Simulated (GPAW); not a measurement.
## BaAlSiH (P3m1): changed settings of a GW run in GPAW

Aim: change inputs of a GW run on BaAlSiH (P3m1) and see what moves.

Main program and level: GPAW 26.7.0; LDA and many-body steps on it, plane waves.

## Step 1: Set-up

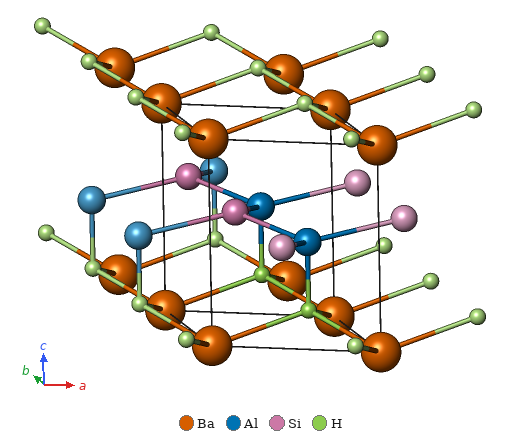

The starting structure, seen slightly off an axis (barium orange, aluminium blue, silicon pink, hydrogen green). 1×2×1 cells are drawn. Some periodic images of atoms are drawn too.

Coordinates:

```xyz
4
Lattice="4.3342 0.0000 0.0000 -2.1671 3.7536 0.0000 0.0000 0.0000 5.2626" Properties=species:S:1:pos:R:3 pbc="T T T"
Ba    0.0000    0.0000    0.0023
Al    2.1671    1.2512    2.4484
Si    0.0000    2.5024    2.8539
H     2.1671    1.2512    0.7100
```

The cell and positions are those that the Materials Project relaxed with its own functionals (PBE, PBE+U or r2SCAN), kept fixed. Spin-orbit coupling is left out unless a step names it.

## Step 2: Base

This step: GPAW 26.7.0; G0W0 on LDA, plane waves, PAW.

Now the one-shot GW correction: screening in the RPA, then the self-energy of the levels asked for.

File run.py:

```python
import json
import numpy as np
from gpaw.mpi import world
from gpaw.response.g0w0 import G0W0

gw = G0W0('full.gpw',
    filename='gw',
    kpts=[0, 1, 2],
    bands=(7, 11),
    ecut=48,
    nbands=64,
    integrate_gamma='WS',
    ppa=True)
gw.calculate()
res = {mode: {k: v for k, v in r.items() if k != 'sigma_eskwn'}
       for mode, r in gw.all_results.items()}

if world.rank == 0:
    with open('result.json', 'w') as f:
        json.dump(res, f, default=lambda x: x.tolist())
```

Run with:

```console
> mpirun -n 4 gpaw python run.py
```

Numbers of over 12 decimals in the logs are rounded to 6 here.

What it wrote:

```text
Using integrator: PointIntegrator
FrequencyGridDescriptor(from 0.000+0.000j to 0.000+27.211j eV, 2 points)
Nonperiodic BCs:  [False False False]
Using integrator: PointIntegrator
FrequencyGridDescriptor(from 0.000+0.000j to 0.000+27.211j eV, 2 points)
Nonperiodic BCs:  [False False False]
  ___  _ _ _
 |   || | | |
 | | || | | |
 |__ ||_____|
 |___|

BZ k-points: Symmetries present (total): 6

  [... matrices ...]
18 k-points: 3 x 3 x 2 Monkhorst-Pack grid + [0.000000,0.000000,1/4]
6 k-points in the irreducible part of the Brillouin zone
       k-points in crystal coordinates                weights
   0:     0.00000000    0.00000000    0.00000000          1/18
   1:     0.00000000    0.00000000    0.50000000          1/18
   2:     0.33333333    0.00000000    0.00000000          6/18
   3:     0.33333333    0.00000000    0.50000000          6/18
   4:     0.33333333    0.33333333    0.00000000          2/18
   5:     0.33333333    0.33333333    0.50000000          2/18

Distributing spins, k-points and bands (1 x 3 x 4) over 4 processes
Number of blocks: 1

Quasi particle states:
k-points (IBZ indices): [0, 1, 2]
Band range: (7, 11)
  [... matrices ...]
Computational parameters:
Plane wave cut-off: 48 eV
Number of bands: 64
Coulomb cutoff: None
Broadening: 0.1 eV

fxc modes: GW
Kernel: RPA
Using Godby-Needs plasmon-pole approximation:
  Fitting energy: i*E0, E0 = 1.000 Hartree
Summing all q:

Calculating screened Coulomb potential
No Coulomb truncation
FrequencyGridDescriptor(from 0.000+0.000j to 0.000+27.211j eV, 2 points)
Removing empty qpoint cache files...

Calculating chi0 body with:
    Ground state adapter containing:
    Number of spins: 1
    Number of kpoints: 18
    Number of irreducible kpoints: 6
    Number of completely occupied states: 9
    Number of partially occupied states: 9
    Occupied states memory: 2.574921 M / cpu

    Linear response parametrization:
    q_c: [0.0, 0.0, 0.0]
    Number of frequency points: 2
    Planewave cutoff: 48.0
    Number of bands: 64
    Number of planewaves: 59
    Broadening (eta): 1e-06
    comm.size: 4
    kncomm.size: 4
    blockcomm.size: 1

    Memory estimate of potentially large arrays:
        chi0_wGG: 0.106232 M / cpu
Integrating chi0 body.

Symmetries of q_c:
    Direct symmetries (Uq -> q): 6
    Indirect symmetries (TUq -> q): 6
In total 12 allowed symmetries.

  [... matrices ...]
6 groups of equivalent kpoints. 66.666667% reduction.

Integral kind: response function
Integrating chi0 head and wings.

Symmetries of q_c:
    Direct symmetries (Uq -> q): 6
    Indirect symmetries (TUq -> q): 6
In total 12 allowed symmetries.

  [... matrices ...]
6 groups of equivalent kpoints. 66.666667% reduction.

Integral kind: response function wings

Calculating chi0 body with:
    Ground state adapter containing:
    Number of spins: 1
    Number of kpoints: 18
    Number of irreducible kpoints: 6
    Number of completely occupied states: 9
    Number of partially occupied states: 9
    Occupied states memory: 2.574921 M / cpu

[... the further q-points ...]

Results:
f:      Occupation numbers
eps:     KS-eigenvalues [eV]
vxc:     KS vxc [eV]
exx:     Exact exchange [eV]
sigma:   Self-energies [eV]
dsigma:  Self-energy derivatives
Z:       Renormalization factors
qp:      QP-energies [eV]

k-point 0 (0): (0.000, 0.000, 0.000)                GW
band       f     eps     vxc     exx   sigma  dsigma       Z      qp
                                                                   GW
   7   1.000   5.188 -11.702 -13.050   1.397  -0.298   0.770   5.226
   8   1.000   5.188 -11.702 -13.050   1.396  -0.298   0.770   5.225
   9   0.000   6.927 -11.301  -7.221  -3.454  -0.286   0.778   7.415
  10   0.000   8.779 -10.809  -6.124  -3.956  -0.288   0.776   9.344

k-point 1 (1): (0.000, 0.000, 0.500)                GW
band       f     eps     vxc     exx   sigma  dsigma       Z      qp
                                                                   GW
   7   1.000   5.535 -12.038 -13.420   1.429  -0.299   0.770   5.571
   8   1.000   5.677 -11.155 -12.237   1.111  -0.296   0.771   5.699
[...]
k-point 2 (2): (0.333, 0.000, 0.000)                GW
band       f     eps     vxc     exx   sigma  dsigma       Z      qp
                                                                   GW
[...]
8   1.000   5.087 -10.659 -11.466   0.890  -0.294   0.773   5.151
   9   0.000   6.744 -10.383  -6.626  -3.240  -0.278   0.783   7.148
  10   0.000   8.035 -10.727  -6.322  -3.765  -0.275   0.784   8.536
```

It took 12 s on 4 MPI ranks of Arm Neoverse V1, shared host; peak memory 1.4 GiB; 46 s of CPU time.

Numbers from this step:

- G0W0 gap on the points computed: 1.449 eV
- least direct G0W0 gap on the computed points: 1.997 eV
- Z at the valence top: 0.7713
- Z at the conduction bottom: 0.7825
- starting gap on the mesh: 1.067 eV
- k of the valence top: 0, 0, 0.5
- k of the conduction bottom: 0.3333, 0, 0

The gap on the mesh goes from 1.07 eV to 1.45 eV, a correction of +0.38 eV.

## Step 3: Treatment of q = 0

Changes to run.py since step 2:

```diff
@@ -9,5 +9,5 @@
     bands=(7, 11),
-    ecut=48,
-    nbands=64,
-    integrate_gamma='WS',
+    ecut=64,
+    nbands=99,
+    integrate_gamma='1BZ',
     ppa=True)
```

Run with:

```console
> mpirun -n 4 gpaw python run.py
```

What it wrote:

```text
Using integrator: PointIntegrator
FrequencyGridDescriptor(from 0.000+0.000j to 0.000+27.211j eV, 2 points)
Nonperiodic BCs:  [False False False]
Using integrator: PointIntegrator
FrequencyGridDescriptor(from 0.000+0.000j to 0.000+27.211j eV, 2 points)
Nonperiodic BCs:  [False False False]
  ___  _ _ _
 |   || | | |
 | | || | | |
 |__ ||_____|
 |___|

BZ k-points: Symmetries present (total): 6

  [... matrices ...]
18 k-points: 3 x 3 x 2 Monkhorst-Pack grid + [0.000000,0.000000,1/4]
6 k-points in the irreducible part of the Brillouin zone
       k-points in crystal coordinates                weights
   0:     0.00000000    0.00000000    0.00000000          1/18
   1:     0.00000000    0.00000000    0.50000000          1/18
   2:     0.33333333    0.00000000    0.00000000          6/18
   3:     0.33333333    0.00000000    0.50000000          6/18
   4:     0.33333333    0.33333333    0.00000000          2/18
   5:     0.33333333    0.33333333    0.50000000          2/18

Distributing spins, k-points and bands (1 x 3 x 4) over 4 processes
Number of blocks: 1

Quasi particle states:
k-points (IBZ indices): [0, 1, 2]
Band range: (7, 11)
  [... matrices ...]
Computational parameters:
Plane wave cut-off: 64 eV
Number of bands: 99
Coulomb cutoff: None
Broadening: 0.1 eV

fxc modes: GW
Kernel: RPA
Using Godby-Needs plasmon-pole approximation:
  Fitting energy: i*E0, E0 = 1.000 Hartree
Summing all q:

Calculating screened Coulomb potential
No Coulomb truncation
FrequencyGridDescriptor(from 0.000+0.000j to 0.000+27.211j eV, 2 points)
Removing empty qpoint cache files...

Calculating chi0 body with:
    Ground state adapter containing:
    Number of spins: 1
    Number of kpoints: 18
    Number of irreducible kpoints: 6
    Number of completely occupied states: 9
[...]
blockcomm.size: 1

    Memory estimate of potentially large arrays:
        chi0_wGG: 0.287140 M / cpu
Integrating chi0 body.

Symmetries of q_c:
    Direct symmetries (Uq -> q): 6
    Indirect symmetries (TUq -> q): 6
In total 12 allowed symmetries.

  [... matrices ...]
6 groups of equivalent kpoints. 66.666667% reduction.

Integral kind: response function
Integrating chi0 head and wings.

Symmetries of q_c:
    Direct symmetries (Uq -> q): 6
    Indirect symmetries (TUq -> q): 6
In total 12 allowed symmetries.

  [... matrices ...]
6 groups of equivalent kpoints. 66.666667% reduction.

Integral kind: response function wings

Calculating chi0 body with:
    Ground state adapter containing:
    Number of spins: 1
    Number of kpoints: 18
    Number of irreducible kpoints: 6
    Number of completely occupied states: 9
    Number of partially occupied states: 9
    Occupied states memory: 2.574921 M / cpu

[... the further q-points ...]

Results:
f:      Occupation numbers
eps:     KS-eigenvalues [eV]
vxc:     KS vxc [eV]
exx:     Exact exchange [eV]
sigma:   Self-energies [eV]
dsigma:  Self-energy derivatives
Z:       Renormalization factors
qp:      QP-energies [eV]

k-point 0 (0): (0.000, 0.000, 0.000)                GW
band       f     eps     vxc     exx   sigma  dsigma       Z      qp
                                                                   GW
   7   1.000   5.188 -11.702 -13.050   1.142  -0.304   0.767   5.031
   8   1.000   5.188 -11.702 -13.050   1.137  -0.305   0.767   5.026
   9   0.000   6.927 -11.301  -7.221  -3.702  -0.291   0.774   7.220
[...]
k-point 1 (1): (0.000, 0.000, 0.500)                GW
band       f     eps     vxc     exx   sigma  dsigma       Z      qp
                                                                   GW
[...]
k-point 2 (2): (0.333, 0.000, 0.000)                GW
band       f     eps     vxc     exx   sigma  dsigma       Z      qp
                                                                   GW
[...]
9   0.000   6.744 -10.383  -6.626  -3.477  -0.283   0.779   6.962
  10   0.000   8.035 -10.727  -6.322  -4.017  -0.280   0.781   8.337
```

It took 2.5 min on 4 MPI ranks; peak memory 1.5 GiB.

This step gave:

* G0W0 gap on the points computed: 1.450 eV
* least direct G0W0 gap on the computed points: 1.969 eV
* Z at the valence top: 0.7669
* Z at the conduction bottom: 0.7791
* starting gap on the mesh: 1.067 eV
* k of the valence top: 0, 0, 0.5
* k of the conduction bottom: 0.3333, 0, 0

Against G0W0 in GPAW (3×3×2 mesh, 64 bands, screening to 48 eV, Godby-Needs plasmon pole), the gap moves by +0.001 eV.

## Step 4: No empty band in the sums

Changes to run.py since step 3:

```diff
@@ -10,4 +10,4 @@
     ecut=64,
-    nbands=99,
-    integrate_gamma='1BZ',
+    nbands=9,
+    integrate_gamma='WS',
     ppa=True)
```

Run with:

```console
> mpirun -n 4 gpaw python run.py
```

What it wrote:

```text
Using integrator: PointIntegrator
FrequencyGridDescriptor(from 0.000+0.000j to 0.000+27.211j eV, 2 points)
Nonperiodic BCs:  [False False False]
Using integrator: PointIntegrator
FrequencyGridDescriptor(from 0.000+0.000j to 0.000+27.211j eV, 2 points)
Nonperiodic BCs:  [False False False]
  ___  _ _ _
 |   || | | |
 | | || | | |
 |__ ||_____|
 |___|

BZ k-points: Symmetries present (total): 6

  [... matrices ...]
18 k-points: 3 x 3 x 2 Monkhorst-Pack grid + [0.000000,0.000000,1/4]
6 k-points in the irreducible part of the Brillouin zone
       k-points in crystal coordinates                weights
   0:     0.00000000    0.00000000    0.00000000          1/18
   1:     0.00000000    0.00000000    0.50000000          1/18
   2:     0.33333333    0.00000000    0.00000000          6/18
   3:     0.33333333    0.00000000    0.50000000          6/18
   4:     0.33333333    0.33333333    0.00000000          2/18
   5:     0.33333333    0.33333333    0.50000000          2/18

Distributing spins, k-points and bands (1 x 3 x 4) over 4 processes
Number of blocks: 1

Quasi particle states:
k-points (IBZ indices): [0, 1, 2]
Band range: (7, 11)
  [... matrices ...]
Computational parameters:
Plane wave cut-off: 64 eV
Number of bands: 9
Coulomb cutoff: None
Broadening: 0.1 eV

fxc modes: GW
Kernel: RPA
Using Godby-Needs plasmon-pole approximation:
  Fitting energy: i*E0, E0 = 1.000 Hartree
Summing all q:

Calculating screened Coulomb potential
No Coulomb truncation
FrequencyGridDescriptor(from 0.000+0.000j to 0.000+27.211j eV, 2 points)
Removing empty qpoint cache files...

Calculating chi0 body with:
    Ground state adapter containing:
    Number of spins: 1
    Number of kpoints: 18
    Number of irreducible kpoints: 6
    Number of completely occupied states: 9
[...]
blockcomm.size: 1

    Memory estimate of potentially large arrays:
        chi0_wGG: 0.287140 M / cpu
Integrating chi0 body.

Symmetries of q_c:
    Direct symmetries (Uq -> q): 6
    Indirect symmetries (TUq -> q): 6
In total 12 allowed symmetries.

  [... matrices ...]
6 groups of equivalent kpoints. 66.666667% reduction.

Integral kind: response function
Integrating chi0 head and wings.

Symmetries of q_c:
    Direct symmetries (Uq -> q): 6
    Indirect symmetries (TUq -> q): 6
In total 12 allowed symmetries.

  [... matrices ...]
6 groups of equivalent kpoints. 66.666667% reduction.

Integral kind: response function wings

Calculating chi0 body with:
    Ground state adapter containing:
    Number of spins: 1
    Number of kpoints: 18
    Number of irreducible kpoints: 6
    Number of completely occupied states: 9
    Number of partially occupied states: 9
    Occupied states memory: 2.574921 M / cpu

[... the further q-points ...]

Results:
f:      Occupation numbers
eps:     KS-eigenvalues [eV]
vxc:     KS vxc [eV]
exx:     Exact exchange [eV]
sigma:   Self-energies [eV]
dsigma:  Self-energy derivatives
Z:       Renormalization factors
qp:      QP-energies [eV]

k-point 0 (0): (0.000, 0.000, 0.000)                GW
band       f     eps     vxc     exx   sigma  dsigma       Z      qp
                                                                   GW
   7   1.000   5.188 -11.702 -13.050     nan     nan     nan     nan
   8   1.000   5.188 -11.702 -13.050     nan     nan     nan     nan
   9   0.000   6.927 -11.301  -7.221     nan     nan     nan     nan
[...]
k-point 1 (1): (0.000, 0.000, 0.500)                GW
band       f     eps     vxc     exx   sigma  dsigma       Z      qp
                                                                   GW
[...]
k-point 2 (2): (0.333, 0.000, 0.000)                GW
band       f     eps     vxc     exx   sigma  dsigma       Z      qp
                                                                   GW
[...]
9   0.000   6.744 -10.383  -6.626     nan     nan     nan     nan
  10   0.000   8.035 -10.727  -6.322     nan     nan     nan     nan
```

Wall time 7.6 s (4 MPI ranks); peak memory 1.2 GiB.

The run ended normally, though the input holds a fault or crude settings.

The fault put into this input: no empty band in the sums.

## Step 5: Side by side

Times are wall times on 4 MPI ranks of Arm Neoverse V1, shared host, good to a factor of about two.

| run | mesh | bands | screening cutoff (eV) | DFT gap (eV) | gap on the mesh (eV) | direct (eV) | time |
| --- | --- | --- | --- | --- | --- | --- | --- |
| base | 3×3×2 | 64 | 48 | 1.067 | 1.449 | 1.997 | 12 s |
| treatment of q = 0 | 3×3×2 | 99 | 64 | 1.067 | 1.450 | 1.969 | 2.5 min |

## Step 6: Outcome

| Property | Result |
| --- | --- |
| base | 1.449 eV |
| treatment of q = 0 | 1.450 eV |
| known limits | not at the basis limit; no spin-orbit coupling; coarse k mesh |

What this shows: Treatment of q = 0: +0.001 eV against base (keys changed: ecut_chi, nbands and integrate_gamma; the shift is their joint effect). Bands and cutoff are finite, so the gap is not at the basis limit. The miss can reach some tenths of an eV and take either sign; the mesh is an error of its own. These stock PAW sets were not made for GW. In the G0W0 runs levels were corrected at 3 k points alone, so a gap called «on the mesh» is the least over those, and an edge elsewhere would be missed. A denser mesh or path gives a starting gap of 0.69 eV: the GW mesh misses a band edge, so its gaps are not the fundamental one. The 3×3×2 mesh is coarse for this cell, which bears on the long-range parts of exchange and screening. The many-body steps are scalar-relativistic: spin-orbit coupling is not in them.

[Paths, hosts, dates, memory and timing lines, banners, echoed tables and standing remarks are left out of the program output.]

[Logs are printed without paths, hosts, clocks, repeated set-up lines and the standing remarks that a program may print on its own settings, such as how far it seeks lower states.]

[Runs of the session that timed out or met a known fault of the program may be left out.]

[Hosts, paths, dates, database ids (printed as entryN), source tags and the programs' standing remarks are cut or masked in the printed files.]
